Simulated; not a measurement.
System: Pt.

The calculation's input:

```
crystal:
  lattice:
    - [-1.6281104103, 1.4730522759, 1.5505813431]
    - [1.4730522759, -1.6281104103, 1.5505813431]
    - [1.6281104103, 1.6281104103, -1.7056394774]
  atoms:
    - { symbol: Pt, position: [0.0, 0.0, 0.0] }
basis:
  ecutwfc: 420
kpoints:
  mp_grid: { grid: [20, 20, 20] }
hamiltonian:
  xc: lda
  pseudopotentials: { kind: paw, paw: { folder: soft_1 } }
scf:
  occupations: { method: gaussian, width: 0.15 }
output:
  forces: true
  stress: true
  eigenvalues: true
  write_density: true
  write_potential: true
  elf: true
  volumetric_format: npy
```

Command:

```sh
dft run input.yaml --threads 1 --pin off --max-ram 2048MiB --backend cpu --events-out ev --progress --plain --runs-dir out
```

Below, planes, directions and counts refer to the conventional cell (a = 3.11 Å, b = 4.39 Å, c = 2.51 Å, α = 90.00°, β = 119.77°, γ = 90.00°).

Space group C2/m; a structure from a database of computed crystals, not necessarily the ambient phase; changed on purpose from its base cell (engineering shear strain xz -0.1000, engineering shear strain yz -0.1000); computed pressure about 8 GPa in this cell; PAW files of the earlier set (soft_1).

All numbers below come from DFT LDA, scalar-relativistic, plane waves, PAW.

What will maps of the valence pseudo-density and electron localisation function show?

Answer. Pt–Pt (2.51 Å): the density is about 0.6 e/Å³ at the midpoint; the ELF is about 0.30 at the midpoint.
Pt–Pt (2.69 Å): ρ at the midpoint is about 0.42 e/Å³; the ELF is about 0.30 at the midpoint: no localised pair shows between them.

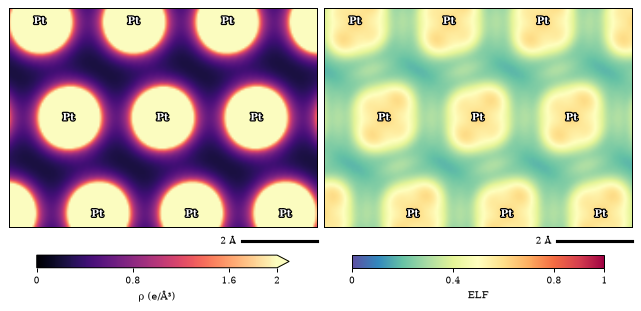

Computed valence pseudo-density and electron localisation function on the (11̄0) plane of the conventional cell, in this order. 

In a PAW calculation such maps are meaningful between the atoms, not at the nuclei.

Cost: the LDA single point behind this needed 60 s of wall time on one thread of Arm Neoverse N1, with a peak memory of 0.62 GiB. The host was shared, and the program was a development build.
